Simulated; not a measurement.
P⁺ (Z = 15, 14 electrons) in the configuration [Ne] 3s2 3p2 (high spin). Computed with the in-house radial solver: scalar-relativistic Kohn-Sham, PBE, spin-polarised, spherical densities, point nucleus.

Wanted: the radial spin density.

The curve integrates to 2 unpaired electrons, held by 3p (+2). Its largest value, 1.09 electrons/bohr, lies near r = 1.8 bohr. Regions of the opposite sign are negligible.

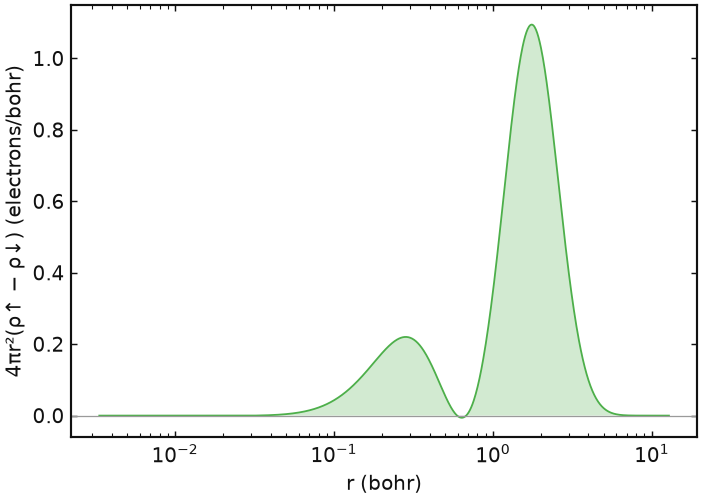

The run behind this took 0.13 s of wall time on one thread (processor not recorded).
